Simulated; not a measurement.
# How CaO expands on heating

Lime (CaO) in the cubic space group Fm3̄m, a = 4.783 Å. Computed with PBE+D3(BJ) phonons in the quasi-harmonic approximation.

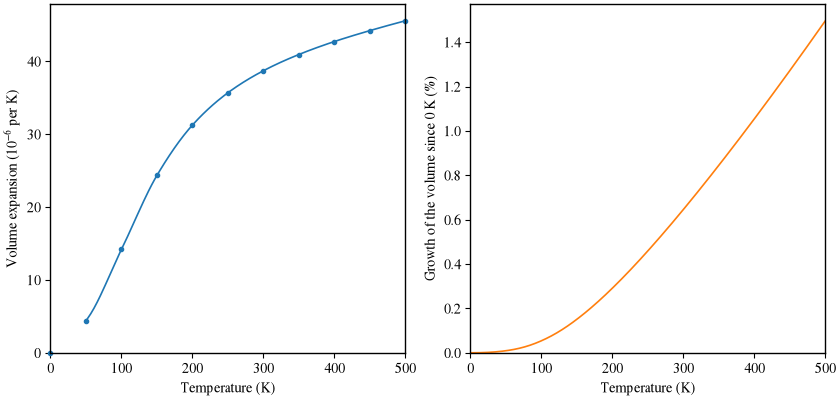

At 300 K the volume grows by 38.7 × 10⁻⁶ per kelvin, which is 12.9 × 10⁻⁶ for a length. From 0 to 500 K the volume grows by 1.50 % in all. The quasi-harmonic approximation behind this lets the phonons depend on the volume and on nothing else, which fails near melting.

Measured cost of this study's runs, whether or not they are used above (unnamed code, PBE+D3(BJ), CaO, 2 atoms, k-mesh 8×8×8), all on 4 threads of Intel Xeon Platinum 8488C (Sapphire Rapids), shared host:

| run | cutoff | q-mesh | wall time |
| --- | --- | --- | --- |
| cell relaxation | 420 eV | – | 1.5 s |
| DFPT phonons and thermal expansion | 487.2 eV | 4×4×4 | 3.6 min |
